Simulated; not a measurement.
# AlAs (triplet): B2PLYP, RPA-PBE over a scan of the distance Al1–As2, cc-pVDZ

How well do these functionals follow the top wave-function level for AlAs (triplet) over a scan of the distance Al1–As2?

The runs use an electronic-structure code, Gaussian basis; cc-pVDZ, all electrons in the functionals, frozen cores in the correlation of double hybrids and RPA.

Plan: B2PLYP, RPA-PBE, at 1.868 Å; 2.111 Å; 2.305 Å; 2.506 Å; 2.870 Å; 3.186 Å; 3.747 Å; 4.277 Å; 5.081 Å; 6.183 Å; 7.707 Å.

2 further runs of the same task are left out: 2 for a known fault of the program. Runs told in other sessions of the task aren't counted.

**1. What is computed**

The geometry derives from a PBE0/def2-TZVP stationary point (not a proven minimum). One bond is set to the value named and the two fragments are kept rigid. No spin-orbit coupling is included. The filled d shell of As may be among the frozen orbitals whatever the setting's name suggests.

2 atoms, charge 0, spin multiplicity 3.

Atoms are counted from 1 here; the program's logs count them from 0.

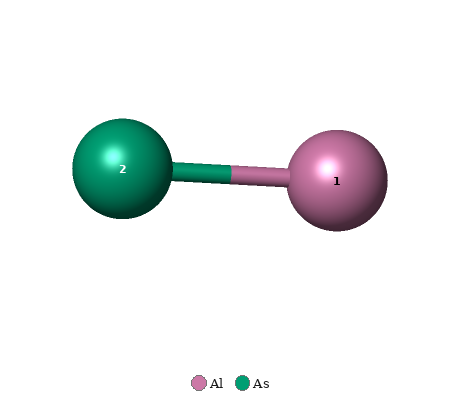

The structure; aluminium pink, arsenic teal; atoms are numbered from 1 in the order of the file.

No dispersion term is added.

The geometry shown and the zero of energy belong to the point 2.305 Å. The yardstick, FCI, and other wave-function levels (R restricted, U unrestricted, valence and pair active spaces) come from earlier runs.

**2. B2PLYP, 1.868 Å**

Input file in.yaml:

```yaml
crystal:
  periodic: [false, false, false]
  atoms:
    - {symbol: Al, position_ang: [0.000000, 0.000000, 0.000000]}
    - {symbol: As, position_ang: [0.000000, 0.000000, 1.868000]}
basis:
  gaussian: {orbitals: cc-pVDZ}
magnetization: {spin_polarized: true, initial_magnetization: 2}
hamiltonian: {xc: {name: B2PLYP}}
correlation: {electrons: outside_noble_gas}
```

On the command line:

```sh
> dft run in.yaml --threads 1 --pin off --events-out ev --progress --plain --max-ram 2560MiB --backend cpu
```

Output:

```text
Functional definition: B2PLYP
  name "B2PLYP"
  cite "Grimme, J. Chem. Phys. 124, 034108 (2006) doi:10.1063/1.2148954"
  cite "Becke, Phys. Rev. A 38, 3098 (1988) doi:10.1103/PhysRevA.38.3098"
  cite "Lee, Yang & Parr, Phys. Rev. B 37, 785 (1988) doi:10.1103/PhysRevB.37.785"
  parameter a = 0.53
  parameter c = 0.27
  exchange = (1 - a)*b88_x + a*exact_x
  correlation = (1 - c)*lyp_c + c*(mp2_os + mp2_ss)
511 factors; integrals over basis functions are off by at most 9.5e-4 eV
mean field evaluation 1: about -67417.1410 eV, gradient 7.4e0 eV
mean field evaluation 2: about -67417.1445 eV, gradient 7.4e0 eV
mean field evaluation 4: about -67417.6841 eV, gradient 8.9e-1 eV
mean field evaluation 8: about -67417.7035 eV, gradient 6.4e-2 eV
mean field evaluation 16: about -67417.7038 eV, gradient 2.6e-5 eV
mean field -67417.70376320 eV, -2477.5549159367 hartree, gradient 5.6e-6 eV, S^2 2.007106; 2 other end points of the search recorded, 0 dependent functions left out
19 core orbitals not correlated: weight in the atoms' cores, before any rotation towards them, 1.000 or more for the frozen orbitals, at most 0.000 for the correlated occupied ones
reference -67417.70386929 eV, -2477.5549198353 hartree; 5, 3 occupied and 21, 23 virtual orbitals, 511 factors
second order -4.15063784 eV of doubles, -0.00000000 eV of singles
Total energy: -67418.82454150 eV, -2477.5961037797 hartree
```

Wall time 1.6 s (1 thread of AMD EPYC 7R13, shared host).

From the report: ⟨S²⟩ of the determinant 2.007 (pure triplet: 2.00).

**3. B2PLYP, 2.111 Å**

in.yaml: that of step 2 with these lines changed.

```diff
@@ -4,3 +4,3 @@
     - {symbol: Al, position_ang: [0.000000, 0.000000, 0.000000]}
-    - {symbol: As, position_ang: [0.000000, 0.000000, 1.868000]}
+    - {symbol: As, position_ang: [0.000000, 0.000000, 2.111000]}
 basis:
```

Same command.

Output (excerpt; [...] marks lines left out):

```text
Functional definition: B2PLYP
  name "B2PLYP"
  cite "Grimme, J. Chem. Phys. 124, 034108 (2006) doi:10.1063/1.2148954"
  cite "Becke, Phys. Rev. A 38, 3098 (1988) doi:10.1103/PhysRevA.38.3098"
  cite "Lee, Yang & Parr, Phys. Rev. B 37, 785 (1988) doi:10.1103/PhysRevB.37.785"
[...]
511 factors; integrals over basis functions are off by at most 8.2e-4 eV
[...]
mean field -67419.56821552 eV, -2477.6234332958 hartree, gradient 3.2e-6 eV, S^2 2.013159; 2 other end points of the search recorded, 0 dependent functions left out
19 core orbitals not correlated: weight in the atoms' cores, before any rotation towards them, 1.000 or more for the frozen orbitals, at most 0.000 for the correlated occupied ones
reference -67419.56832368 eV, -2477.6234372705 hartree; 5, 3 occupied and 21, 23 virtual orbitals, 511 factors
second order -4.30247740 eV of doubles, -0.00000000 eV of singles
Total energy: -67420.72999258 eV, -2477.6661278152 hartree
```

Run time: 1.9 s. Hardware: 1 thread of AMD EPYC 7R13, shared host.

From the report: ⟨S²⟩ of the determinant 2.013 (pure triplet: 2.00).

**4. B2PLYP, 2.305 Å**

in.yaml: that of step 3 with these lines changed.

```diff
@@ -4,3 +4,3 @@
     - {symbol: Al, position_ang: [0.000000, 0.000000, 0.000000]}
-    - {symbol: As, position_ang: [0.000000, 0.000000, 2.111000]}
+    - {symbol: As, position_ang: [0.000000, 0.000000, 2.305200]}
 basis:
```

The command is unchanged.

Output (excerpt; [...] marks lines left out):

```text
Functional definition: B2PLYP
  name "B2PLYP"
  cite "Grimme, J. Chem. Phys. 124, 034108 (2006) doi:10.1063/1.2148954"
  cite "Becke, Phys. Rev. A 38, 3098 (1988) doi:10.1103/PhysRevA.38.3098"
  cite "Lee, Yang & Parr, Phys. Rev. B 37, 785 (1988) doi:10.1103/PhysRevB.37.785"
[...]
511 factors; integrals over basis functions are off by at most 6.8e-4 eV
[...]
mean field -67419.91903975 eV, -2477.6363258484 hartree, gradient 9.4e-6 eV, S^2 2.061139; 4 other end points of the search recorded, 0 dependent functions left out
19 core orbitals not correlated: weight in the atoms' cores, before any rotation towards them, 1.000 or more for the frozen orbitals, at most 0.000 for the correlated occupied ones
reference -67419.91914918 eV, -2477.6363298699 hartree; 5, 3 occupied and 21, 23 virtual orbitals, 511 factors
second order -4.06800576 eV of doubles, -0.00000000 eV of singles
Total energy: -67421.01751074 eV, -2477.6766939125 hartree
```

Run time: 5.5 s. Hardware: 1 thread of AMD EPYC 7R13, shared host.

From the report: ⟨S²⟩ of the determinant 2.061 (pure triplet: 2.00).

**5. B2PLYP, 2.506 Å**

in.yaml: that of step 4 with these lines changed.

```diff
@@ -4,3 +4,3 @@
     - {symbol: Al, position_ang: [0.000000, 0.000000, 0.000000]}
-    - {symbol: As, position_ang: [0.000000, 0.000000, 2.305200]}
+    - {symbol: As, position_ang: [0.000000, 0.000000, 2.506000]}
 basis:
```

The command is unchanged.

Output (excerpt; [...] marks lines left out):

```text
Functional definition: B2PLYP
  name "B2PLYP"
  cite "Grimme, J. Chem. Phys. 124, 034108 (2006) doi:10.1063/1.2148954"
  cite "Becke, Phys. Rev. A 38, 3098 (1988) doi:10.1103/PhysRevA.38.3098"
  cite "Lee, Yang & Parr, Phys. Rev. B 37, 785 (1988) doi:10.1103/PhysRevB.37.785"
[...]
511 factors; integrals over basis functions are off by at most 6.9e-4 eV
[...]
mean field -67420.12916760 eV, -2477.6440479043 hartree, gradient 1.7e-6 eV, S^2 2.006720; 5 other end points of the search recorded, 0 dependent functions left out
19 core orbitals not correlated: weight in the atoms' cores, before any rotation towards them, 1.000 or more for the frozen orbitals, at most 0.000 for the correlated occupied ones
reference -67420.12927829 eV, -2477.6440519722 hartree; 5, 3 occupied and 21, 23 virtual orbitals, 511 factors
second order -3.78286951 eV of doubles, -0.00000000 eV of singles
Total energy: -67421.15065306 eV, -2477.6815868026 hartree
```

Wall time 3.6 s (1 thread of AMD EPYC 7R13, shared host).

From the report: ⟨S²⟩ of the determinant 2.007 (pure triplet: 2.00).

From 2.305 Å: -3.1 kcal/mol.

**6. B2PLYP, 2.870 Å**

in.yaml: that of step 5 with these lines changed.

```diff
@@ -4,3 +4,3 @@
     - {symbol: Al, position_ang: [0.000000, 0.000000, 0.000000]}
-    - {symbol: As, position_ang: [0.000000, 0.000000, 2.506000]}
+    - {symbol: As, position_ang: [0.000000, 0.000000, 2.870000]}
 basis:
```

Same command.

Output (excerpt; [...] marks lines left out):

```text
Functional definition: B2PLYP
  name "B2PLYP"
  cite "Grimme, J. Chem. Phys. 124, 034108 (2006) doi:10.1063/1.2148954"
  cite "Becke, Phys. Rev. A 38, 3098 (1988) doi:10.1103/PhysRevA.38.3098"
  cite "Lee, Yang & Parr, Phys. Rev. B 37, 785 (1988) doi:10.1103/PhysRevB.37.785"
[...]
511 factors; integrals over basis functions are off by at most 9.5e-4 eV
[...]
mean field -67419.92957096 eV, -2477.6367128632 hartree, gradient 2.3e-6 eV, S^2 2.015404; 8 other end points of the search recorded, 0 dependent functions left out
19 core orbitals not correlated: weight in the atoms' cores, before any rotation towards them, 1.000 or more for the frozen orbitals, at most 0.000 for the correlated occupied ones
reference -67419.92968465 eV, -2477.6367170413 hartree; 5, 3 occupied and 21, 23 virtual orbitals, 511 factors
second order -3.80101969 eV of doubles, -0.00000000 eV of singles
Total energy: -67420.95595997 eV, -2477.6744319636 hartree
```

Run time: 7 s. Hardware: 1 thread of AMD EPYC 7R13, shared host.

From the report: ⟨S²⟩ of the determinant 2.015 (pure triplet: 2.00).

From 2.305 Å: +1.4 kcal/mol.

**7. B2PLYP, 3.186 Å**

in.yaml: that of step 6 with these lines changed.

```diff
@@ -4,3 +4,3 @@
     - {symbol: Al, position_ang: [0.000000, 0.000000, 0.000000]}
-    - {symbol: As, position_ang: [0.000000, 0.000000, 2.870000]}
+    - {symbol: As, position_ang: [0.000000, 0.000000, 3.186000]}
 basis:
```

The command is unchanged.

Output (excerpt; [...] marks lines left out):

```text
Functional definition: B2PLYP
  name "B2PLYP"
  cite "Grimme, J. Chem. Phys. 124, 034108 (2006) doi:10.1063/1.2148954"
  cite "Becke, Phys. Rev. A 38, 3098 (1988) doi:10.1103/PhysRevA.38.3098"
  cite "Lee, Yang & Parr, Phys. Rev. B 37, 785 (1988) doi:10.1103/PhysRevB.37.785"
[...]
511 factors; integrals over basis functions are off by at most 7.3e-4 eV
[...]
mean field -67419.51985270 eV, -2477.6216559947 hartree, gradient 5.0e-6 eV, S^2 2.067567; 6 other end points of the search recorded, 0 dependent functions left out
19 core orbitals not correlated: weight in the atoms' cores, before any rotation towards them, 1.000 or more for the frozen orbitals, at most 0.000 for the correlated occupied ones
reference -67419.51996912 eV, -2477.6216602731 hartree; 5, 3 occupied and 21, 23 virtual orbitals, 511 factors
second order -3.77508733 eV of doubles, -0.00000000 eV of singles
Total energy: -67420.53924269 eV, -2477.6591178862 hartree
```

Wall time 2.4 s (1 thread of AMD EPYC 7R13, shared host).

From the report: ⟨S²⟩ of the determinant 2.068 (pure triplet: 2.00).

From 2.305 Å: +11.0 kcal/mol.

**8. B2PLYP, 3.747 Å**

in.yaml: that of step 7 with these lines changed.

```diff
@@ -4,3 +4,3 @@
     - {symbol: Al, position_ang: [0.000000, 0.000000, 0.000000]}
-    - {symbol: As, position_ang: [0.000000, 0.000000, 3.186000]}
+    - {symbol: As, position_ang: [0.000000, 0.000000, 3.747000]}
 basis:
```

Same command.

Output (excerpt; [...] marks lines left out):

```text
Functional definition: B2PLYP
  name "B2PLYP"
  cite "Grimme, J. Chem. Phys. 124, 034108 (2006) doi:10.1063/1.2148954"
  cite "Becke, Phys. Rev. A 38, 3098 (1988) doi:10.1103/PhysRevA.38.3098"
  cite "Lee, Yang & Parr, Phys. Rev. B 37, 785 (1988) doi:10.1103/PhysRevB.37.785"
[...]
511 factors; integrals over basis functions are off by at most 4.9e-4 eV
[...]
mean field -67418.93448331 eV, -2477.6001440664 hartree, gradient 1.8e-6 eV, S^2 2.521528; 5 other end points of the search recorded, 0 dependent functions left out
19 core orbitals not correlated: weight in the atoms' cores, before any rotation towards them, 1.000 or more for the frozen orbitals, at most 0.000 for the correlated occupied ones
reference -67418.93460450 eV, -2477.6001485201 hartree; 5, 3 occupied and 21, 23 virtual orbitals, 511 factors
second order -3.33774353 eV of doubles, -0.00000000 eV of singles
Total energy: -67419.83579525 eV, -2477.6332666695 hartree
```

Wall time 4.2 s (1 thread of AMD EPYC 7R13, shared host).

From the report: ⟨S²⟩ of the determinant 2.522 (pure triplet: 2.00). The determinant of B2PLYP (⟨S²⟩ 2.52) is far from a pure spin state, so its energy mixes those of several spin states; that is harmless only where they are near-degenerate.

From 2.305 Å: +27.3 kcal/mol.

**9. B2PLYP, 4.277 Å**

in.yaml: that of step 8 with these lines changed.

```diff
@@ -4,3 +4,3 @@
     - {symbol: Al, position_ang: [0.000000, 0.000000, 0.000000]}
-    - {symbol: As, position_ang: [0.000000, 0.000000, 3.747000]}
+    - {symbol: As, position_ang: [0.000000, 0.000000, 4.277000]}
 basis:
```

Same command.

Output (excerpt; [...] marks lines left out):

```text
Functional definition: B2PLYP
  name "B2PLYP"
  cite "Grimme, J. Chem. Phys. 124, 034108 (2006) doi:10.1063/1.2148954"
  cite "Becke, Phys. Rev. A 38, 3098 (1988) doi:10.1103/PhysRevA.38.3098"
  cite "Lee, Yang & Parr, Phys. Rev. B 37, 785 (1988) doi:10.1103/PhysRevB.37.785"
[...]
511 factors; integrals over basis functions are off by at most 3.0e-4 eV
[...]
mean field -67418.68579138 eV, -2477.5910048066 hartree, gradient 7.1e-6 eV, S^2 2.799956; 3 other end points of the search recorded, 0 dependent functions left out
19 core orbitals not correlated: weight in the atoms' cores, before any rotation towards them, 1.000 or more for the frozen orbitals, at most 0.000 for the correlated occupied ones
reference -67418.68591844 eV, -2477.5910094762 hartree; 5, 3 occupied and 21, 23 virtual orbitals, 511 factors
second order -3.10479041 eV of doubles, -0.00000000 eV of singles
Total energy: -67419.52421185 eV, -2477.6218161908 hartree
```

Wall time 2.6 s (1 thread of AMD EPYC 7R13, shared host).

From the report: ⟨S²⟩ of the determinant 2.800 (pure triplet: 2.00). The determinant of B2PLYP (⟨S²⟩ 2.80) is far from a pure spin state, so its energy mixes those of several spin states; that is harmless only where they are near-degenerate.

From 2.305 Å: +34.4 kcal/mol.

**10. B2PLYP, 5.081 Å**

in.yaml: that of step 9 with these lines changed.

```diff
@@ -4,3 +4,3 @@
     - {symbol: Al, position_ang: [0.000000, 0.000000, 0.000000]}
-    - {symbol: As, position_ang: [0.000000, 0.000000, 4.277000]}
+    - {symbol: As, position_ang: [0.000000, 0.000000, 5.081000]}
 basis:
```

Launched as before.

Output (excerpt; [...] marks lines left out):

```text
Functional definition: B2PLYP
  name "B2PLYP"
  cite "Grimme, J. Chem. Phys. 124, 034108 (2006) doi:10.1063/1.2148954"
  cite "Becke, Phys. Rev. A 38, 3098 (1988) doi:10.1103/PhysRevA.38.3098"
  cite "Lee, Yang & Parr, Phys. Rev. B 37, 785 (1988) doi:10.1103/PhysRevB.37.785"
[...]
511 factors; integrals over basis functions are off by at most 1.8e-4 eV
[...]
mean field -67418.54230888 eV, -2477.5857319220 hartree, gradient 4.4e-6 eV, S^2 2.956921; 5 other end points of the search recorded, 0 dependent functions left out
19 core orbitals not correlated: weight in the atoms' cores, before any rotation towards them, 1.000 or more for the frozen orbitals, at most 0.000 for the correlated occupied ones
reference -67418.54244379 eV, -2477.5857368799 hartree; 5, 3 occupied and 21, 23 virtual orbitals, 511 factors
second order -2.98676058 eV of doubles, -0.00000000 eV of singles
Total energy: -67419.34886915 eV, -2477.6153724652 hartree
```

It took 4.5 s on 1 thread of AMD EPYC 7R13, shared host.

From the report: ⟨S²⟩ of the determinant 2.957 (pure triplet: 2.00). The determinant of B2PLYP (⟨S²⟩ 2.96) is far from a pure spin state, so its energy mixes those of several spin states; that is harmless only where they are near-degenerate.

From 2.305 Å: +38.5 kcal/mol.

**11. B2PLYP, 6.183 Å**

in.yaml: that of step 10 with these lines changed.

```diff
@@ -4,3 +4,3 @@
     - {symbol: Al, position_ang: [0.000000, 0.000000, 0.000000]}
-    - {symbol: As, position_ang: [0.000000, 0.000000, 5.081000]}
+    - {symbol: As, position_ang: [0.000000, 0.000000, 6.183000]}
 basis:
```

Launched as before.

Output (excerpt; [...] marks lines left out):

```text
Functional definition: B2PLYP
  name "B2PLYP"
  cite "Grimme, J. Chem. Phys. 124, 034108 (2006) doi:10.1063/1.2148954"
  cite "Becke, Phys. Rev. A 38, 3098 (1988) doi:10.1103/PhysRevA.38.3098"
  cite "Lee, Yang & Parr, Phys. Rev. B 37, 785 (1988) doi:10.1103/PhysRevB.37.785"
[...]
511 factors; integrals over basis functions are off by at most 2.0e-4 eV
[...]
mean field -67418.49705917 eV, -2477.5840690259 hartree, gradient 1.1e-9 eV, S^2 3.002212; 4 other end points of the search recorded, 0 dependent functions left out
19 core orbitals not correlated: weight in the atoms' cores, before any rotation towards them, 1.000 or more for the frozen orbitals, at most 0.000 for the correlated occupied ones
reference -67418.49720207 eV, -2477.5840742773 hartree; 5, 3 occupied and 21, 23 virtual orbitals, 511 factors
second order -2.95129481 eV of doubles, -0.00000000 eV of singles
Total energy: -67419.29405167 eV, -2477.6133579600 hartree
```

Run time: 6 s. Hardware: 1 thread of AMD EPYC 7R13, shared host.

From the report: ⟨S²⟩ of the determinant 3.002 (pure triplet: 2.00). The determinant of B2PLYP (⟨S²⟩ 3.00) is far from a pure spin state, so its energy mixes those of several spin states; that is harmless only where they are near-degenerate.

From 2.305 Å: +39.7 kcal/mol.

**12. B2PLYP, 7.707 Å**

in.yaml: that of step 11 with these lines changed.

```diff
@@ -4,3 +4,3 @@
     - {symbol: Al, position_ang: [0.000000, 0.000000, 0.000000]}
-    - {symbol: As, position_ang: [0.000000, 0.000000, 6.183000]}
+    - {symbol: As, position_ang: [0.000000, 0.000000, 7.707000]}
 basis:
```

Same command.

Output (excerpt; [...] marks lines left out):

```text
Functional definition: B2PLYP
  name "B2PLYP"
  cite "Grimme, J. Chem. Phys. 124, 034108 (2006) doi:10.1063/1.2148954"
  cite "Becke, Phys. Rev. A 38, 3098 (1988) doi:10.1103/PhysRevA.38.3098"
  cite "Lee, Yang & Parr, Phys. Rev. B 37, 785 (1988) doi:10.1103/PhysRevB.37.785"
[...]
511 factors; integrals over basis functions are off by at most 8.8e-5 eV
[...]
mean field -67418.49016504 eV, -2477.5838156713 hartree, gradient 2.0e-11 eV, S^2 3.007273; 5 other end points of the search recorded, 0 dependent functions left out
19 core orbitals not correlated: weight in the atoms' cores, before any rotation towards them, 1.000 or more for the frozen orbitals, at most 0.000 for the correlated occupied ones
reference -67418.49032662 eV, -2477.5838216093 hartree; 5, 3 occupied and 21, 23 virtual orbitals, 511 factors
second order -2.94618439 eV of doubles, -0.00000000 eV of singles
Total energy: -67419.28579641 eV, -2477.6130545847 hartree
```

Wall time 18 s (1 thread of AMD EPYC 7R13, shared host).

From the report: ⟨S²⟩ of the determinant 3.007 (pure triplet: 2.00). The determinant of B2PLYP (⟨S²⟩ 3.01) is far from a pure spin state, so its energy mixes those of several spin states; that is harmless only where they are near-degenerate.

From 2.305 Å: +39.9 kcal/mol.

**13. RPA-PBE, 1.868 Å**

Input file in.yaml:

```yaml
crystal:
  periodic: [false, false, false]
  atoms:
    - {symbol: Al, position_ang: [0.000000, 0.000000, 0.000000]}
    - {symbol: As, position_ang: [0.000000, 0.000000, 1.868000]}
basis:
  gaussian: {orbitals: cc-pVDZ}
magnetization: {spin_polarized: true, initial_magnetization: 2}
hamiltonian: {xc: {name: PBE}}
correlation: {method: rpa, electrons: outside_noble_gas}
```

Same command.

Output (excerpt; [...] marks lines left out):

```text
Functional definition: PBE
  name "PBE"
  cite "Perdew, Burke & Ernzerhof, Phys. Rev. Lett. 77, 3865 (1996) doi:10.1103/PhysRevLett.77.3865"
  parent pbe
[...]
511 factors; integrals over basis functions are off by at most 9.5e-4 eV
[...]
mean field -67420.70769443 eV, -2477.6653083734 hartree, gradient 3.7e-6 eV, S^2 2.002471; 6 other end points of the search recorded, 0 dependent functions left out
19 core orbitals not correlated: weight in the atoms' cores, before any rotation towards them, 0.999 or more for the frozen orbitals, at most 0.001 for the correlated occupied ones
reference -67374.08782700 eV, -2475.9520598453 hartree; 5, 3 occupied and 21, 23 virtual orbitals, 511 factors
Total energy: -67380.37618235 eV, -2476.1831526420 hartree
```

Run time: 3.2 s. Hardware: 1 thread of AMD EPYC 7R13, shared host.

From the report: ⟨S²⟩ of the determinant 2.002 (pure triplet: 2.00).

**14. RPA-PBE, 2.111 Å**

in.yaml: that of step 13 with these lines changed.

```diff
@@ -4,3 +4,3 @@
     - {symbol: Al, position_ang: [0.000000, 0.000000, 0.000000]}
-    - {symbol: As, position_ang: [0.000000, 0.000000, 1.868000]}
+    - {symbol: As, position_ang: [0.000000, 0.000000, 2.111000]}
 basis:
```

Same command.

Output (excerpt; [...] marks lines left out):

```text
Functional definition: PBE
  name "PBE"
  cite "Perdew, Burke & Ernzerhof, Phys. Rev. Lett. 77, 3865 (1996) doi:10.1103/PhysRevLett.77.3865"
  parent pbe
[...]
511 factors; integrals over basis functions are off by at most 8.2e-4 eV
[...]
mean field -67422.59209705 eV, -2477.7345588923 hartree, gradient 2.2e-6 eV, S^2 2.003560; 9 other end points of the search recorded, 0 dependent functions left out
19 core orbitals not correlated: weight in the atoms' cores, before any rotation towards them, 0.999 or more for the frozen orbitals, at most 0.000 for the correlated occupied ones
reference -67375.96585177 eV, -2476.0210759827 hartree; 5, 3 occupied and 21, 23 virtual orbitals, 511 factors
Total energy: -67382.44413303 eV, -2476.2591484276 hartree
```

Run time: 3.5 s. Hardware: 1 thread of AMD EPYC 7R13, shared host.

From the report: ⟨S²⟩ of the determinant 2.004 (pure triplet: 2.00).

**15. RPA-PBE, 2.305 Å**

in.yaml: that of step 14 with these lines changed.

```diff
@@ -4,3 +4,3 @@
     - {symbol: Al, position_ang: [0.000000, 0.000000, 0.000000]}
-    - {symbol: As, position_ang: [0.000000, 0.000000, 2.111000]}
+    - {symbol: As, position_ang: [0.000000, 0.000000, 2.305200]}
 basis:
```

The command is unchanged.

Output (excerpt; [...] marks lines left out):

```text
Functional definition: PBE
  name "PBE"
  cite "Perdew, Burke & Ernzerhof, Phys. Rev. Lett. 77, 3865 (1996) doi:10.1103/PhysRevLett.77.3865"
  parent pbe
[...]
511 factors; integrals over basis functions are off by at most 6.8e-4 eV
[...]
mean field -67422.94408681 eV, -2477.7474942773 hartree, gradient 3.6e-6 eV, S^2 2.006059; 12 other end points of the search recorded, 0 dependent functions left out
19 core orbitals not correlated: weight in the atoms' cores, before any rotation towards them, 1.000 or more for the frozen orbitals, at most 0.000 for the correlated occupied ones
reference -67376.29263483 eV, -2476.0330850387 hartree; 5, 3 occupied and 21, 23 virtual orbitals, 511 factors
Total energy: -67382.89639022 eV, -2476.2757685729 hartree
```

Run time: 5.5 s. Hardware: 1 thread of AMD EPYC 7R13, shared host.

From the report: ⟨S²⟩ of the determinant 2.006 (pure triplet: 2.00).

(Part 1 of 2 ends here.)
